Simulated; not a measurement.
## Formation energy and levels of the substitutional impurity Y_Sr in SrO (Fm-3m)

Wanted: the transition levels of a substitutional impurity in SrO (Fm-3m), from a cell of 54 host atoms with 1 Sr taken out and 1 Y put in.

Calculated with an electronic-structure code; place-levels on r2SCAN runs: charge-transition levels and formation energies with image-charge correction and potential alignment at the atomic sites; PAW set soft_1.

## (1) Starting point

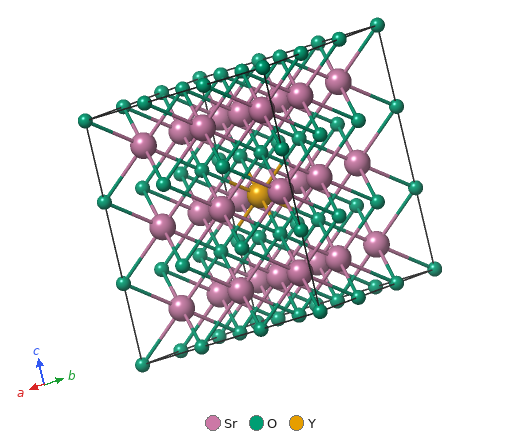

Start, viewed slightly off an axis; strontium pink, oxygen teal, yttrium orange. Bonds to atoms that aren't drawn are left out. Some periodic images of atoms are drawn too.

The cell holds 54 atoms: 26 Sr, 27 O and 1 Y. Its edges and angles: a = 10.947 Å, b = 10.947 Å, c = 10.947 Å, α = 60.0°, β = 60.0°, γ = 60.0°. It derives from SrO (space group Fm-3m). Nearest the centre at fractional (0.500, 0.500, 0.500): Y27 at 0.00 Å, O30 at 2.58 Å, O34 at 2.58 Å, O46 at 2.58 Å, O36 at 2.58 Å, O52 at 2.58 Å, O48 at 2.58 Å, Sr45 at 3.65 Å.

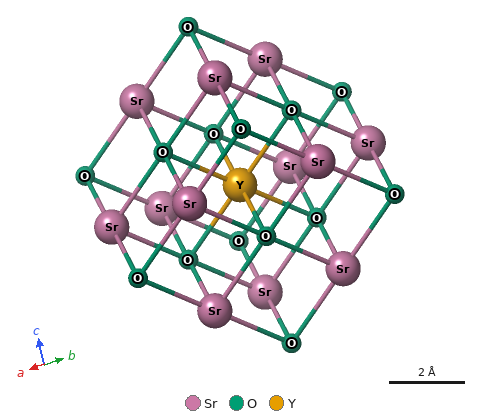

The atoms within 5 Å of the centre.

The host's dielectric constants go in as inputs: 3.86 for the electrons alone, 21.43 with the ions, computed on the host (DFPT, PBEsol, on the r2SCAN cell), and a cell off the functional's own equilibrium shifts the ionic part.

The cell's shortest repeat is 10.9 Å.

## (2) The runs of each charge state

A transition level is the Fermi level at which two charge states cost the same, so each charge needs its own total energy, at its own relaxed structure.

Each atom starts 0.05 Å or so off its site in a random direction: a symmetric start keeps its symmetry, and would miss off-centre moves and Jahn–Teller distortions. Forces are taken at one point at (¼, ¼, ¼). The cell holds 1 electron more than the neutral one, with a uniform background that keeps it neutral on the whole.

The sampling was tested on the host first: at the k-points planned (1x1x1 shifted 0.25 0.25 0.25) its energy lies 0.003 eV an atom from the dense-mesh value, under the bound of 0.02 eV set for this test; that bounds the host's error, not the defect's.

One of the inputs; charge, spin and start change from state to state.

Input file qm1.relax/input.yaml:

```yaml
crystal:
  lattice:
    - [0.0, 7.74040792, 7.74040792]
    - [7.74040792, 0.0, 7.74040792]
    - [7.74040792, 7.74040792, 0.0]
  atoms:
    - { symbol: Sr, position: [0.16666667, 0.16666667, 0.16666667] }
    - { symbol: O, position: [0.0, 0.0, 0.0] }
    - { symbol: Sr, position: [0.16666667, 0.16666667, 0.5] }
    - { symbol: O, position: [0.0, 0.0, 0.33333333] }
    - { symbol: Sr, position: [0.16666667, 0.16666667, 0.83333333] }
    - { symbol: O, position: [0.0, 0.0, 0.66666667] }
    - { symbol: Sr, position: [0.16666667, 0.5, 0.16666667] }
    - { symbol: O, position: [0.0, 0.33333333, 0.0] }
    - { symbol: Sr, position: [0.16666667, 0.5, 0.5] }
    - { symbol: O, position: [0.0, 0.33333333, 0.33333333] }
    - { symbol: Sr, position: [0.16666667, 0.5, 0.83333333] }
    - { symbol: O, position: [0.0, 0.33333333, 0.66666667] }
    - { symbol: Sr, position: [0.16666667, 0.83333333, 0.16666667] }
    - { symbol: O, position: [0.0, 0.66666667, 0.0] }
    - { symbol: Sr, position: [0.16666667, 0.83333333, 0.5] }
    - { symbol: O, position: [0.0, 0.66666667, 0.33333333] }
    - { symbol: Sr, position: [0.16666667, 0.83333333, 0.83333333] }
    - { symbol: O, position: [0.0, 0.66666667, 0.66666667] }
    - { symbol: Sr, position: [0.5, 0.16666667, 0.16666667] }
    - { symbol: O, position: [0.33333333, 0.0, 0.0] }
    - { symbol: Sr, position: [0.5, 0.16666667, 0.5] }
    - { symbol: O, position: [0.33333333, 0.0, 0.33333333] }
    - { symbol: Sr, position: [0.5, 0.16666667, 0.83333333] }
    - { symbol: O, position: [0.33333333, 0.0, 0.66666667] }
    - { symbol: Sr, position: [0.5, 0.5, 0.16666667] }
    - { symbol: O, position: [0.33333333, 0.33333333, 0.0] }
    - { symbol: "Y", position: [0.5, 0.5, 0.5] }
    - { symbol: O, position: [0.33333333, 0.33333333, 0.33333333] }
    - { symbol: Sr, position: [0.5, 0.5, 0.83333333] }
    - { symbol: O, position: [0.33333333, 0.33333333, 0.66666667] }
    - { symbol: Sr, position: [0.5, 0.83333333, 0.16666667] }
    - { symbol: O, position: [0.33333333, 0.66666667, 0.0] }
    - { symbol: Sr, position: [0.5, 0.83333333, 0.5] }
    - { symbol: O, position: [0.33333333, 0.66666667, 0.33333333] }
    - { symbol: Sr, position: [0.5, 0.83333333, 0.83333333] }
    - { symbol: O, position: [0.33333333, 0.66666667, 0.66666667] }
    - { symbol: Sr, position: [0.83333333, 0.16666667, 0.16666667] }
    - { symbol: O, position: [0.66666667, 0.0, 0.0] }
    - { symbol: Sr, position: [0.83333333, 0.16666667, 0.5] }
    - { symbol: O, position: [0.66666667, 0.0, 0.33333333] }
    - { symbol: Sr, position: [0.83333333, 0.16666667, 0.83333333] }
    - { symbol: O, position: [0.66666667, 0.0, 0.66666667] }
    - { symbol: Sr, position: [0.83333333, 0.5, 0.16666667] }
    - { symbol: O, position: [0.66666667, 0.33333333, 0.0] }
    - { symbol: Sr, position: [0.83333333, 0.5, 0.5] }
    - { symbol: O, position: [0.66666667, 0.33333333, 0.33333333] }
    - { symbol: Sr, position: [0.83333333, 0.5, 0.83333333] }
    - { symbol: O, position: [0.66666667, 0.33333333, 0.66666667] }
    - { symbol: Sr, position: [0.83333333, 0.83333333, 0.16666667] }
    - { symbol: O, position: [0.66666667, 0.66666667, 0.0] }
    - { symbol: Sr, position: [0.83333333, 0.83333333, 0.5] }
    - { symbol: O, position: [0.66666667, 0.66666667, 0.33333333] }
    - { symbol: Sr, position: [0.83333333, 0.83333333, 0.83333333] }
    - { symbol: O, position: [0.66666667, 0.66666667, 0.66666667] }
  host:
    repeats: [3, 3, 3]
    atoms:
      - { symbol: Sr, position: [0.5, 0.5, 0.5] }
      - { symbol: O, position: [0.0, 0.0, 0.0] }
total_charge: -1
basis:
  ecutwfc: 500
  xc_grid: 2
hamiltonian:
  xc: r2scan
  pseudopotentials: { kind: paw, paw: { folder: soft_1 } }
kpoints:
  mp_grid: { grid: [1, 1, 1], shift: [0.25, 0.25, 0.25] }
scf:
  occupations: { method: fixed }
  max_iter: 100
output:
  forces: true
  charged_corrections:
    epsilon: 3.86
    static_epsilon: 21.43
    defect_position: [0.5, 0.5, 0.5]
relax:
  f_tol: 0.02
  max_steps: 80
  random_displacement: { amplitude: 0.05, seed: 5044 }
checkpoint:
  write: "../qm1.relax.run"
  compress: false
  write_wavefunctions: true
  write_every: 100000
```

Run with:

```
> dft run input.yaml --threads 4 --pin off --max-ram 15073MiB --backend cpu --events-out ev --progress --plain --runs-dir out
```

Defect states can disperse in a cell of this size, so the energy is taken again at a 2×2×2 shifted mesh, on the relaxed structure.

The run of this state that the levels use, under r2SCAN:

Input file qm1.point/input.yaml:

```yaml
crystal:
  checkpoint: "../qm1.relax.run"
  host: checkpoint
total_charge: -1
basis:
  ecutwfc: 500
  xc_grid: 2
hamiltonian:
  xc: r2scan
  pseudopotentials: { kind: paw, paw: { folder: soft_1 } }
kpoints:
  mp_grid: { grid: [2, 2, 2], shift: [0.5, 0.5, 0.5] }
scf:
  occupations: { method: fermi_dirac, width: 0.01 }
  max_iter: 100
output:
  forces: true
  eigenvalues: true
  charged_corrections:
    epsilon: 3.86
    static_epsilon: 21.43
    defect_position: [0.5, 0.5, 0.5]
  eigenstates: { localisation: true }
  populations: true
  band_densities: [{ bands: [v1, v1] }, { bands: [c1, c1] }]
  write_density: true
  write_potential: true
  volumetric_format: npy
  elf: true
checkpoint:
  read: "../qm1.relax.run"
  write: "../qm1.point.run"
  compress: false
  write_wavefunctions: false
  write_every: 100000
```

Relaxations under r2SCAN at one point at (¼, ¼, ¼); times on 4 threads of Intel Xeon Platinum 8375C at 2.90GHz (Ice Lake), shared host:

```csv
charge,moment (μB),occupations,outcome,steps,largest displacement against the far atoms (Å),time
−1,0,fixed,converged,8,0.21,2.8 min
0,1,fixed,converged,12,0.21,9.1 min
+1,0,fixed,converged,4,0.21,83 s
−1,2,fixed,converged,6,0.21,4.4 min
```

Single points under r2SCAN at a 2×2×2 shifted mesh; times on 4 threads of Intel Xeon Platinum 8375C at 2.90GHz (Ice Lake), shared host:

```csv
charge,moment (μB),occupations,outcome,time
−1,0,fermi-dirac,converged,89 s
0,1,fermi-dirac,converged,3.2 min
+1,0,fermi-dirac,converged,73 s
−1,2,fermi-dirac,converged,4.6 min
```

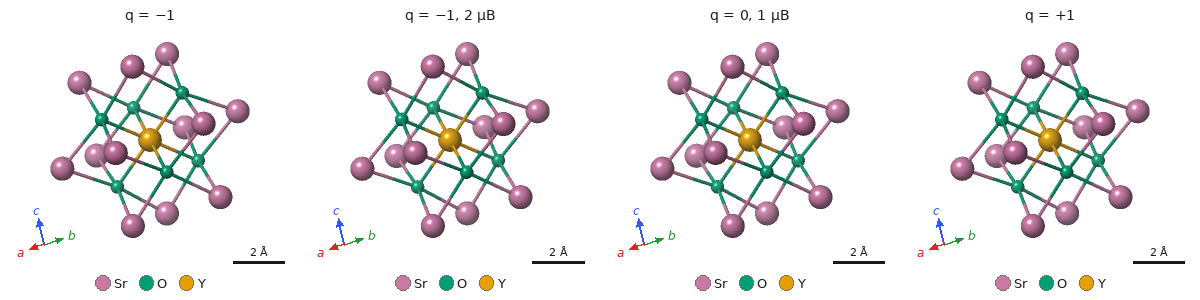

The structures near the centre after relaxation with r2SCAN, by charge.

Distances (Å) from Y27 to the nearest atoms after relaxation with r2SCAN:

```csv
charge,moment (μB),1.,2.,3.,4.,5.,6.
−1,0,O 2.37,O 2.37,O 2.37,O 2.37,O 2.38,O 2.38
−1,2,O 2.37,O 2.37,O 2.38,O 2.38,O 2.38,O 2.38
0,1,O 2.37,O 2.37,O 2.37,O 2.37,O 2.37,O 2.37
+1,0,O 2.37,O 2.37,O 2.37,O 2.37,O 2.37,O 2.37
```

## (3) place-levels, r2SCAN

A charged cell interacts with its images and the background, and its potential has another zero than the host's. place-levels removes the first by a point-charge model, screened by the static dielectric constant since the ions have relaxed around the charge, and the second by comparing potentials at atoms far from the defect.

The host is a run of the defect-free crystal in the same cutoffs, grids and k-points, so that basis and sampling errors cancel in part in the differences. Its band edges come from a run of the primitive cell that searches the zone for them. Chemical potentials are energies per atom of Sr (fcc) and Y (hcp), run with the same functional and cutoff.

Input file levels.point.yaml:

```yaml
host:
  run: host.point.run
  levels_from: { run: edges.point.run }
states: [qm1.point.run, q0_M1.point.run, qp1.point.run, qm1_M2.point.run]
geometry_from:
  qm1.point.run: qm1.relax.run
  q0_M1.point.run: q0_M1.relax.run
  qp1.point.run: qp1.relax.run
  qm1_M2.point.run: qm1_M2.relax.run
chemical_potentials:
  Sr:
    energy: -3555.131429
    dataset: "<sha256 of the dataset>"
  "Y":
    energy: -3859.72699
    dataset: "<sha256 of the dataset>"
epsilon: 3.86
static_epsilon: 21.43
vertical:
  - { from: qm1.point.run, to: qm1.point_neutral.run }
  - { from: qp1.point.run, to: qp1.point_neutral.run }
  - { from: qm1_M2.point.run, to: qm1_M2.point_neutral.run }
```

Run with:

```
> dft place-levels levels.point.yaml -- --threads 4 --pin off --max-ram 15073MiB
```

Numbers of over 12 decimals in the logs are rounded to 6 here.

What it wrote:

```text
[... repeated set-up lines and file paths are left out, and long positions are rounded to six places ...]
(+1/0) 3.840 eV above the valence edge (+3.934 eV without the band-filling correction), in the conduction band
(0/-1) 3.851 eV above the valence edge (+4.098 eV without the band-filling correction), in the conduction band
formation energy of charge +1: -3.966 eV with the Fermi level at the valence edge
formation energy of charge 0: -0.126 eV with the Fermi level at the valence edge
formation energy of charge -1: +3.725 eV with the Fermi level at the valence edge
vertical -1 to 0: no energy, since no alignment is typed
  the change from vertical[0].from (qm1.point.run) to vertical[0].to (qm1.point_neutral.run): by its potential at epsilon 3.86 it is spread over the cell along a vector, with an rms radius of about 7.5 Å (4.3 4.3 4.3 Å across the planes of the cell's [...]
vertical +1 to 0: no energy, since no alignment is typed
  the change from vertical[1].from (qp1.point.run) to vertical[1].to (qp1.point_neutral.run): by its potential at epsilon 3.86 it stands at 1.000 1.000 0.000, with an rms radius of about 7.4 Å (4.3 4.3 4.3 Å across the planes of the cell's vectors); [...]
vertical -1 to 0: no energy, since no alignment is typed
  the change from vertical[2].from (qm1_M2.point.run) to vertical[2].to (qm1_M2.point_neutral.run): by its potential at epsilon 3.86 it is spread over the cell along a vector, with an rms radius of about 7.5 Å (4.3 4.3 4.3 Å across the planes of the cell's [...]
  edges by r2scan of host.levels_from (edges.point.run), its mesh sampled to repeats of 32.84 Å (the valence edge +0.086 eV and the conduction edge -0.223 eV from those of the host's own run), gap 3.799 eV; the host is sampled to repeats of 21.89 Å
  the defect's cells are sampled to repeats of 21.89 Å, like sampling
  charge +1: -111747.0241 eV with its correction of +0.132 eV, at epsilon 21.43, aligned at sites: +0.0322 eV, mean over 21 atomic sites at or beyond 5.47 Å from the defect at [0.5000, 0.5000, 0.5000], with +0.000000 for the charge's moments and without [...]
  charge 0: +0.000 eV for its dipole among its images, +0.000 omitted
  states[1] (q0_M1.point.run): levels filled in part (TS 0.002 eV): its energy is of no whole electron's
  charge -1: -111723.9606 eV with its correction of +0.035 eV, at epsilon 21.43, aligned at sites: +0.0640 eV, mean over 21 atomic sites at or beyond 5.47 Å from the defect at [0.5000, 0.5000, 0.5000], with +0.000000 for the charge's moments and without [...]
  states[0] (qm1.point.run): levels filled in part (TS 0.003 eV): its energy is of no whole electron's
  charge -1: states[3] (qm1_M2.point.run) stands 0.326 eV higher, with a moment of 2.00 μB against 0.00
  states[3] (qm1_M2.point.run): levels filled in part (TS 0.005 eV): its energy is of no whole electron's
  of states[2] (qp1.point.run): how wide its charge is, is not read beside other atoms or cores, and a band state would take no correction. [...]
  of states[1] (q0_M1.point.run): a band-filling correction moves a carrier to the host's band edge, which changes its energy by -0.094 eV; [...]
  of states[0] (qm1.point.run): it parts from the run at its places by a charge that spreads by about 4.3 Å along one vector (1.5 Å or more is wide), by its potential at epsilon 3.86, taken for that of held ions (one typed too small widens it), where the cell [...]
  of states[3] (qm1_M2.point.run): how wide its charge is, is not read beside other atoms or cores, and a band state would take no correction. [...]
  vertical[0].from (qm1.point.run): levels filled in part (TS 0.003 eV): its energy is of no whole electron's
  of vertical[0].from (qm1.point.run): it parts from the run at its places by a charge that spreads by about 4.3 Å along one vector (1.5 Å or more is wide), by its potential at epsilon 3.86, taken for that of held ions (one typed too small widens it), where [...]
  of vertical[0].to (qm1.point_neutral.run): its moments are held at its close (magnetization.spin_locking), by a field of 0.086 eV a Bohr magneton, and its energy and levels are of the state that this holds: a run that lets them go can end lower; [...]
  of vertical[1].from (qp1.point.run): it parts from the run at its places by a charge that spreads by about 4.3 Å along one vector (1.5 Å or more is wide), by its potential at epsilon 3.86, taken for that of held ions (one typed too small widens it), where [...]
  vertical[1].to (qp1.point_neutral.run): levels filled in part (TS 0.004 eV): its energy is of no whole electron's
  of vertical[1].to (qp1.point_neutral.run): its moments are held at its close (magnetization.spin_locking), by a field of 0.092 eV a Bohr magneton, and its energy and levels are of the state that this holds: a run that lets them go can end lower; [...]
  vertical[2].from (qm1_M2.point.run): levels filled in part (TS 0.005 eV): its energy is of no whole electron's
  of vertical[2].from (qm1_M2.point.run): its moments are held at its close (magnetization.spin_locking), by a field of 0.277 eV a Bohr magneton, and its energy and levels are of the state that this holds: a run that lets them go can end lower; [...]
  vertical[2].to (qm1_M2.point_neutral.run): levels filled in part (TS 0.003 eV): its energy is of no whole electron's
  of vertical[2].to (qm1_M2.point_neutral.run): its moments are held at its close (magnetization.spin_locking), by a field of 0.087 eV a Bohr magneton, and its energy and levels are of the state that this holds: a run that lets them go can end lower; [...]
```

Wall time 0.64 s (4 threads of Intel Xeon Platinum 8375C at 2.90GHz (Ice Lake), shared host).

[end of part 1 of 2]

[Logs are printed without paths, hosts, clocks, repeated set-up lines and the standing remarks that a program may print on its own settings, such as how far it seeks lower states.]

[Hosts, paths, dates, database ids (printed as entryN), source tags and the programs' standing remarks are cut or masked in the printed files.]

[Where a table of states has a column of steps, it counts the stored structures, which are thinned; the runs took as many ionic steps or more.]

[A defect's name tells the site on which it was built; relaxed atoms can leave that site.]

[For some hosts the program warned that the k-mesh of the response run may be too coarse for force constants and the static dielectric constant; such warnings are not shown here.]
